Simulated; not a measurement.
# Run report: V₂O₅, geometry relaxation (part 1 of 2)

- system: V₂O₅ (14 atoms in the cell)
- method: DFT, PBE, plane-wave PAW, default files, scalar-relativistic, no spin polarisation

Its volume is 1.02 times that of the source entry. It belongs to a series of runs on one base structure; here: volume scaled by 1.02, ions relaxed.

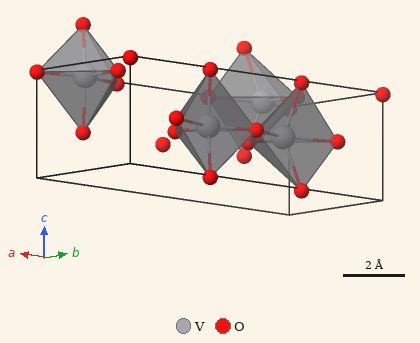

Fig. 1: The structure as given in the input (polyhedral view of the cell of the calculation, seen at an oblique angle; polyhedra are completed across the faces of the cell).

### Results in brief

- outcome: converged
- space group (tolerance 0.01 Å): Pmmn (59)
- electrons treated: 112
- free energy: −17331.3284 eV
- Fermi energy: 4.985 eV
- gap on the k-point mesh: 1.80 eV
- pressure: 1.45 GPa
- final volume: 181.50 Å³
- field gradient V_zz (10²¹ V/m²): V −0.81, V −0.81, V −0.81, V −0.81, O −6.00, O −6.00, O −1.22, O −1.22 (the first 8 of 14 sites)
- largest force (length of the vector) at the end: 0.007 eV/Å
- final cell: a = 11.556 Å, b = 4.389 Å, c = 3.579 Å, α = 90.00°, β = 90.00°, γ = 90.00°
- hardware: 4 threads of Arm Neoverse V2, 24 GiB of memory available, shared host
- wall time: 45 s (CPU time 2.9 min)
- peak memory: 0.81 GiB

### Notes

The source structure is a doubtful database entry. The program warns: the SCF threshold is looser than advised for the printed stress.

### Input file
```yaml
crystal:
  lattice:
    - [11.5560287058, 0.0, 0.0]
    - [0.0, 4.3888750137, 0.0]
    - [0.0, 0.0, 3.5785437325]
  atoms:
    - { symbol: V, position: [0.1485837062, 0.1147106203, -0.0185843341] }
    - { symbol: V, position: [0.3514162938, 0.8852893797, 0.4814156659] }
    - { symbol: V, position: [0.8514162938, 0.1147106203, -0.0185843341] }
    - { symbol: V, position: [0.6485837062, 0.8852893797, 0.4814156659] }
    - { symbol: O, position: [0.0, 0.0019411873, -0.0185403691] }
    - { symbol: O, position: [0.5, 0.9980588127, 0.4814596309] }
    - { symbol: O, position: [0.1449713713, 0.4780156606, 0.9814158911] }
    - { symbol: O, position: [0.3550286287, 0.5219843394, 0.4814158911] }
    - { symbol: O, position: [0.8550286287, 0.4780156606, 0.9814158911] }
    - { symbol: O, position: [0.6449713713, 0.5219843394, 0.4814158911] }
    - { symbol: O, position: [0.1807924298, 0.0060177787, 0.4814386275] }
    - { symbol: O, position: [0.3192075702, 0.9939822213, 0.9814386275] }
    - { symbol: O, position: [0.8192075702, 0.0060177787, 0.4814386275] }
    - { symbol: O, position: [0.6807924298, 0.9939822213, 0.9814386275] }
kpoints:
  mp_grid: { grid: [2, 6, 7] }
scf:
  occupations: { method: fermi_dirac, width: 0.02 }
hamiltonian:
  xc: pbe
  pseudopotentials: { kind: paw }
output:
  forces: true
  stress: true
  populations: true
  efg:
    quadrupole_moments_barn: { V: -0.052, O: -0.02558 }
    contact_densities: true
  write_density: true
  write_potential: true
  elf: true
  volumetric_format: npy
relax:
  f_tol: 0.02
  max_steps: 60
```

Command:
```bash
dft run input.yaml --threads 4 --pin off --max-ram 8192MiB --backend cpu --events-out ev --progress --plain --runs-dir out
```

### What the program printed
```
Warning: output.stress: scf.convergence.dr2_threshold = 1e-7 eV (the SCF's general default) is looser than the 1.4e-9 eV advised for a printed stress (1e-10 eV for each atom of the cell: 14). What an SCF threshold leaves in a stress goes as its square root, and in the free energy as the threshold itself, and one threshold admits the most on a small cell: of the crystals measured, under no hybrid functional and no lock of the moments, on runs that ended without the residual-converged pass, on stresses that held no estimate of that error, the worst erred by over 100 MPa in a component at 1e-7 eV an atom and by under 5 at 1e-10. Every solve of this run answers to scf.convergence.dr2_threshold, and the tensor of one is reported: a single SCF on the reported geometry and on this run's grids (its basis.xc_grid and basis.ecutrho_ratio typed), with scf.convergence.dr2_threshold at 1.4e-9 eV or tighter, prints it and tightens no other solve. Else set scf.convergence.dr2_threshold to 1.4e-9 eV or tighter. The threshold is an SCF's pass mark: one that does not reach it within its budget of iterations ends unconverged, or closes short of it on a stop that the run arms, and scf.convergence.dr2_threshold's page says what that costs each kind of run
Engine: dft, aarch64-unknown-linux-gnu
Pseudopotentials: kind: paw
Pseudopotential: V, paw, valence charge 13, recommended cutoff 420 eV (normal), V.paw
Pseudopotential: O, paw, valence charge 6, recommended cutoff 420 eV (normal), O.paw
Functional definition: PBE
  parameter kappa = 0.804
  parameter beta = 0.06672455060314922
  exchange = pbe_x(kappa = kappa, mu = beta*pi^2/3)
  correlation = pbe_c(beta = beta)
Crystal: 14 atoms, lattice volume = 181.496 Å³
Basis set: ecut = 420 eV, 3539 PW (Γ), exchange–correlation on 160×60×48 points (8 copies of the dense FFT grid, shifted against one another)
Bands: 70, of which v1, the nominal top of the filled ones, is band 56 counted from 1 (55 counted from 0)
Symmetry: 4 space group operations
Space group: Pmn21 (ITA 31), of the structure as read, at distance tolerance 5.7e-5 Å
k-points: 32 of 84 (time reversal used)
Non-local potential: V, projectors of the file, l = 0: 3, l = 1: 2, l = 2: 3, l = 3: 1
Non-local potential: O, projectors of the file, l = 0: 2, l = 1: 2, l = 2: 1
PAW form: soft (Blöchl's): semilocal exchange-correlation on the pseudo side does not see the compensation charge
PAW one-centre angular grid: V, 590 points (default); XC on 64 Gauss nodes
PAW one-centre angular grid: O, 110 points (default); XC on 64 Gauss nodes
Initial density: superposition of atomic densities (neutral atoms: chi_scale 0, normalization atom), corrected by the library's trained network
Initial wavefunctions: pseudopotential atomic-orbital guess
Functional: x = pbe(κ = 0.804, μ = 0.2195149727645171), c = pbe(β = 0.06672455060314922)
SCF iter   1: F=—  HF=-17331.324166 eV  |F-HF|=—  |Δ(HF+E_count)|=         —  Δρ=8.15e-3  dr2=1.51e-1  ethr=1.77e-3  ⟨swp⟩=5.2  Hψ=7718  notcnv=0  defer=97
preconditioner: auto → Resta (q_TF=auto, 2.517 Å⁻¹)  ε∞=7.8  [insulator: Δε(μ)=1.820 eV  Ē_g=9.482 eV  σ=0.020 eV  W_gap=1.00  n_scr=56 (ndim 8)  ℏωp=24.7 eV  f_vac=0.166  D(μ)=0.00/eV (n_scr^D=0)  ε∞_Penn≈7.8]
SCF iter   2: F=—  HF=-17331.324552 eV  |F-HF|=—  |Δ(HF+E_count)|=   3.86e-4  Δρ=9.43e-3  dr2=1.42e-1  ethr=1.35e-4  ⟨swp⟩=2.0  Hψ=3592  notcnv=0  defer=248
SCF iter   3: F=—  HF=-17331.309718 eV  |F-HF|=—  |Δ(HF+E_count)|=   1.48e-2  Δρ=2.78e-3  dr2=1.34e-2  ethr=1.26e-4  ⟨swp⟩=2.0  Hψ=3118  notcnv=0  defer=248
SCF iter   4: F=—  HF=-17331.309409 eV  |F-HF|=—  |Δ(HF+E_count)|=   3.09e-4  Δρ=1.23e-3  dr2=3.48e-3  ethr=1.19e-5  ⟨swp⟩=2.0  Hψ=3150  notcnv=0  defer=248
SCF iter   5: F=—  HF=-17331.309114 eV  |F-HF|=—  |Δ(HF+E_count)|=   2.95e-4  Δρ=3.66e-4  dr2=3.09e-4  ethr=3.11e-6  ⟨swp⟩=2.0  Hψ=3058  notcnv=0  defer=248
SCF iter   6: F=—  HF=-17331.309186 eV  |F-HF|=—  |Δ(HF+E_count)|=   7.14e-5  Δρ=2.29e-4  dr2=1.20e-4  ethr=2.76e-7  ⟨swp⟩=2.0  Hψ=3213  notcnv=0  defer=248
SCF iter   7: F=—  HF=-17331.309180 eV  |F-HF|=—  |Δ(HF+E_count)|=   5.97e-6  Δρ=8.25e-5  dr2=1.51e-5  ethr=1.07e-7  ⟨swp⟩=2.0  Hψ=3148  notcnv=0  defer=248
SCF iter   8: F=-17331.309186 eV  HF=-17331.309184 eV  |F-HF|=1.36e-6  |Δ(HF+E_count)|=   4.73e-6  Δρ=2.89e-5  dr2=1.77e-6  ethr=8.93e-9  ⟨swp⟩=9.0  Hψ=16951  notcnv=0
SCF 1 converged in 8 iterations: F = -17331.309186 eV  dr2 = 1.77e-6
  greatest PAW one-centre occupation: 1.000 electrons in one spin orbital (limit 2), on the V atom at site 3 (counted from 0), in its partial waves of l = 0
relax step   1: F+E_penalty+E_count = -17331.30918572 eV  Δ(F+E_penalty+E_count) = +0.000e0 eV  max|allowed force component| = 5.479e-1 eV/Å  Δτ_max = 0.0000 Å  (8 SCF iters, dr2 threshold 1.00e-5 eV, accepted)
Initial density: handed on by an earlier stage of this run
Initial wavefunctions: those handed on with the density
iter 1 solved again at ethr=1.43e-5 eV; its pass at ethr=3.10e-3 eV (dr2=1.61e-2 eV) is discarded
SCF iter   1: F=—  HF=-17331.326430 eV  |F-HF|=—  |Δ(HF+E_count)|=         —  Δρ=2.91e-3  dr2=1.60e-2  ethr=1.43e-5  ⟨swp⟩=1.2  Hψ=5482  notcnv=0  defer=256
preconditioner: auto → Resta (q_TF=auto, 2.517 Å⁻¹)  ε∞=7.8  [insulator: Δε(μ)=1.770 eV  Ē_g=9.482 eV  σ=0.020 eV  W_gap=1.00  n_scr=56 (ndim 8)  ℏωp=24.7 eV  f_vac=0.164  D(μ)=0.00/eV (n_scr^D=0)  ε∞_Penn≈7.8]
SCF iter   2: F=—  HF=-17331.326145 eV  |F-HF|=—  |Δ(HF+E_count)|=   2.85e-4  Δρ=2.75e-3  dr2=1.17e-2  ethr=1.43e-5  ⟨swp⟩=2.0  Hψ=3264  notcnv=0  defer=256
SCF iter   3: F=—  HF=-17331.324796 eV  |F-HF|=—  |Δ(HF+E_count)|=   1.35e-3  Δρ=9.05e-4  dr2=1.06e-3  ethr=1.04e-5  ⟨swp⟩=2.0  Hψ=2992  notcnv=0  defer=256
SCF iter   4: F=—  HF=-17331.324733 eV  |F-HF|=—  |Δ(HF+E_count)|=   6.28e-5  Δρ=4.62e-4  dr2=2.12e-4  ethr=9.44e-7  ⟨swp⟩=2.0  Hψ=2638  notcnv=0  defer=256
SCF iter   5: F=-17331.324713 eV  HF=-17331.324714 eV  |F-HF|=9.49e-7  |Δ(HF+E_count)|=   1.85e-5  Δρ=7.50e-5  dr2=1.15e-5  ethr=1.68e-8  ⟨swp⟩=8.2  Hψ=15726  notcnv=0
SCF 2 converged in 5 iterations: F = -17331.324713 eV  dr2 = 1.15e-5
  greatest PAW one-centre occupation: 1.000 electrons in one spin orbital (limit 2), on the V atom at site 2 (counted from 0), in its partial waves of l = 0
relax step   2: F+E_penalty+E_count = -17331.32471327 eV  Δ(F+E_penalty+E_count) = -1.553e-2 eV  max|allowed force component| = 2.462e-1 eV/Å  Δτ_max = 0.0148 Å  (5 SCF iters, dr2 threshold 1.88e-5 eV, accepted)
SCF iter   1: F=—  HF=-17331.329024 eV  |F-HF|=—  |Δ(HF+E_count)|=         —  Δρ=2.05e-3  dr2=8.46e-3  ethr=7.19e-5  ⟨swp⟩=3.1  Hψ=4424  notcnv=0  defer=256
preconditioner: auto → Resta (q_TF=auto, 2.517 Å⁻¹)  ε∞=7.7  [insulator: Δε(μ)=1.791 eV  Ē_g=9.515 eV  σ=0.020 eV  W_gap=1.00  n_scr=56 (ndim 8)  ℏωp=24.7 eV  f_vac=0.165  D(μ)=0.00/eV (n_scr^D=0)  ε∞_Penn≈7.7]
SCF iter   2: F=—  HF=-17331.328771 eV  |F-HF|=—  |Δ(HF+E_count)|=   2.52e-4  Δρ=1.97e-3  dr2=5.91e-3  ethr=7.55e-6  ⟨swp⟩=2.0  Hψ=3473  notcnv=0  defer=258
SCF iter   3: F=—  HF=-17331.328095 eV  |F-HF|=—  |Δ(HF+E_count)|=   6.76e-4  Δρ=6.43e-4  dr2=6.14e-4  ethr=5.28e-6  ⟨swp⟩=2.0  Hψ=3042  notcnv=0  defer=258
SCF iter   4: F=—  HF=-17331.328390 eV  |F-HF|=—  |Δ(HF+E_count)|=   2.95e-4  Δρ=3.26e-4  dr2=1.32e-4  ethr=5.48e-7  ⟨swp⟩=2.0  Hψ=2633  notcnv=0  defer=258
SCF iter   5: F=—  HF=-17331.328376 eV  |F-HF|=—  |Δ(HF+E_count)|=   1.45e-5  Δρ=6.21e-5  dr2=9.45e-6  ethr=1.18e-7  ⟨swp⟩=2.0  Hψ=2901  notcnv=0  defer=258
SCF iter   6: F=-17331.328376 eV  HF=-17331.328378 eV  |F-HF|=1.16e-6  |Δ(HF+E_count)|=   1.82e-6  Δρ=4.08e-5  dr2=3.02e-6  ethr=3.38e-9  ⟨swp⟩=9.0  Hψ=16148  notcnv=0
SCF 3 converged in 6 iterations: F = -17331.328376 eV  dr2 = 3.02e-6
  Residual-converged pass: ⟨swp⟩=1.0  Hψ=2369  notcnv=0  max |occ|·‖R‖ = 7.1e-9 eV (tolerance 1.0e-8 eV)  dr2=3.02e-6  dr2_onsite=1.66e-7  max |Δocc| = 0.0e0
relax step   3: F+E_penalty+E_count = -17331.32837640 eV  Δ(F+E_penalty+E_count) = -3.663e-3 eV  max|allowed force component| = 6.519e-3 eV/Å  Δτ_max = 0.0108 Å  (6 SCF iters, dr2 threshold 3.79e-6 eV, accepted)
iter 1 solved again at ethr=2.67e-9 eV; its pass at ethr=3.10e-3 eV (dr2=2.99e-6 eV) is discarded
SCF iter   1: F=—  HF=-17331.328051 eV  |F-HF|=—  |Δ(HF+E_count)|=         —  Δρ=3.97e-5  dr2=2.99e-6  ethr=2.67e-9  ⟨swp⟩=1.0  Hψ=5440  notcnv=0  defer=256
preconditioner: auto → Resta (q_TF=auto, 2.517 Å⁻¹)  ε∞=7.7  [insulator: Δε(μ)=1.797 eV  Ē_g=9.520 eV  σ=0.020 eV  W_gap=1.00  n_scr=56 (ndim 8)  ℏωp=24.7 eV  f_vac=0.165  D(μ)=0.00/eV (n_scr^D=0)  ε∞_Penn≈7.7]
SCF iter   2: F=—  HF=-17331.328378 eV  |F-HF|=—  |Δ(HF+E_count)|=   3.27e-4  Δρ=2.25e-5  dr2=1.06e-6  ethr=2.67e-9  ⟨swp⟩=2.0  Hψ=3774  notcnv=0  defer=256
SCF iter   3: F=—  HF=-17331.328378 eV  |F-HF|=—  |Δ(HF+E_count)|=   8.28e-8  Δρ=1.22e-5  dr2=4.84e-7  ethr=9.49e-10  ⟨swp⟩=2.0  Hψ=2881  notcnv=0  defer=256
SCF iter   4: F=—  HF=-17331.328378 eV  |F-HF|=—  |Δ(HF+E_count)|=   3.33e-7  Δρ=2.56e-5  dr2=1.21e-6  ethr=4.32e-10  ⟨swp⟩=2.0  Hψ=3033  notcnv=0  defer=256  recentre
SCF iter   5: F=—  HF=-17331.328378 eV  |F-HF|=—  |Δ(HF+E_count)|=   7.47e-8  Δρ=7.84e-6  dr2=1.34e-7  ethr=4.32e-10  ⟨swp⟩=2.0  Hψ=3070  notcnv=0  defer=256
SCF iter   6: F=-17331.328378 eV  HF=-17331.328378 eV  |F-HF|=4.18e-9  |Δ(HF+E_count)|=  9.53e-10  Δρ=4.10e-6  dr2=2.05e-8  ethr=8.93e-11  ⟨swp⟩=7.0  Hψ=11668  notcnv=0
SCF 4 converged in 6 iterations: F = -17331.328378 eV  dr2 = 2.05e-8
relax step   4: F+E_penalty+E_count = -17331.32837791 eV  Δ(F+E_penalty+E_count) = -1.506e-6 eV  max|allowed force component| = 6.675e-3 eV/Å  Δτ_max = 0.0000 Å  (6 SCF iters, accepted)
```

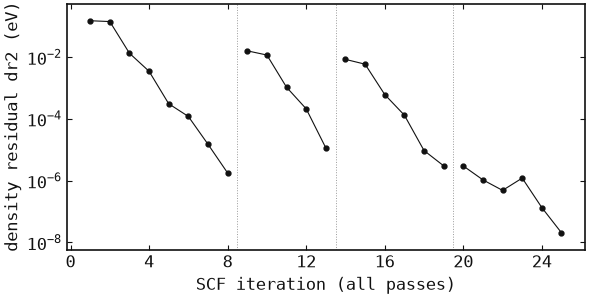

Fig. 2: Convergence of the self-consistent field: density residual dr2 against the SCF iteration. The dotted lines part the SCF passes of the relaxation: geometry steps, rejected trials and re-solves on a re-selected basis. The passes take 8, 5, 6 and 6 iterations.

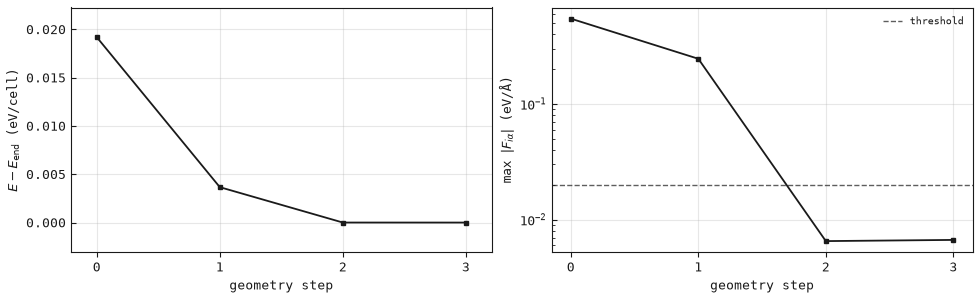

Fig. 3: Progress of the relaxation, step by step (the first geometry is step 0 here and step 1 in the log).

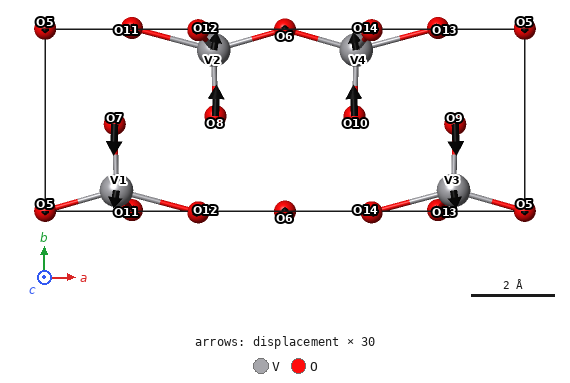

Fig. 4: The starting structure with the displacements as black arrows, magnified 30 times (ball-and-stick view of the cell of the calculation, along the c axis). The largest moves, 0.026 Å, are those of O7, O8, O9 and O10. By element the largest moves are O 0.026 Å, V 0.015 Å. The lattice vectors keep their values. Among the contacts that change: V1–O7 1.595 → 1.584 Å, V1–O12 2.042 → 2.036 Å, V1–O5 1.787 → 1.782 Å. The space group stays Pmmn (No. 59). Over 3 geometry steps the energy falls by 19.2 meV per cell of the calculation. The largest force component goes from 0.55 to 0.0067 eV/Å. (Atoms are counted from 1 in the order of the input.)

```
NSCF: frozen V_eff on 32 k-points
the band table was solved once a step of the walk had ended and its energy, with any forces and stress, was formed, with the checks that follow a solve (9665 applications of the Hamiltonian). They found nothing against the state; the energy, forces and stress were not computed again (output.eigenvalues in the input reference)
SCF converged after 6 iterations
Free energy (F): -17331.328378 eV
Harris-Foulkes:  -17331.328378 eV  (|F-HF|=4.18e-9)
Internal energy: -17331.328378 eV  (E = F + TS)
E sigma→0 (E₀):  -17331.328378 eV
Fermi energy:    4.984910 eV
--- Per-component energies (eV) ---
  E_band       = -1431.540186
  E_kinetic    = 3084.219120
  E_local      = -11265.893619  (includes V_loc(G=0)·N_el)
  E_nonlocal   = 274.557993
  E_hartree    = 4597.517104
  E_xc         = -1254.274897
  E_vxc        = -1595.118494  (∫ρ·V_xc dr)
  E_paw        = -6016.200401  (= ΣΔE_a)
  E_vpaw       = -1124.355348  (= ΣTr[D̂ρ^β])
  E_aug_tail   = 0.024950  (compensation charges beyond the density's cutoff)
  E_ewald      = -6751.278627
  E_smearing   = -0.000000  (= −TS)
  E_closure    = 0.000000  (closes the sum)
  Σ components = -17331.328378   (vs F -17331.328378, Δ=0.00e0)
--- Forces (eV/Å), atoms counted from 1 ---
  atom   1  V      0.00087731    -0.00667517     0.00040407
  atom   2  V     -0.00087731     0.00667517     0.00040407
  atom   3  V     -0.00087731    -0.00667517     0.00040407
  atom   4  V      0.00087731     0.00667517     0.00040407
  atom   5  O      0.00000000     0.00281977    -0.00012738
  atom   6  O      0.00000000    -0.00281977    -0.00012738
  atom   7  O     -0.00195331     0.00658805    -0.00002701
  atom   8  O      0.00195331    -0.00658805    -0.00002701
  atom   9  O      0.00195331     0.00658805    -0.00002701
  atom  10  O     -0.00195331    -0.00658805    -0.00002701
  atom  11  O     -0.00059674     0.00390146    -0.00031109
  atom  12  O      0.00059674    -0.00390146    -0.00031109
  atom  13  O      0.00059674     0.00390146    -0.00031109
  atom  14  O     -0.00059674    -0.00390146    -0.00031109
  max |Σ_I F_I| component: 9.14e-6 eV/Å
--- Stress (GPa, compression-positive) ---
        1.764096       0.000000       0.000000
        0.000000       2.135445       0.000000
        0.000000       0.000000       0.442919
  P = ⅓ Tr σ = 1.4475 GPa (14.475 kbar)
```
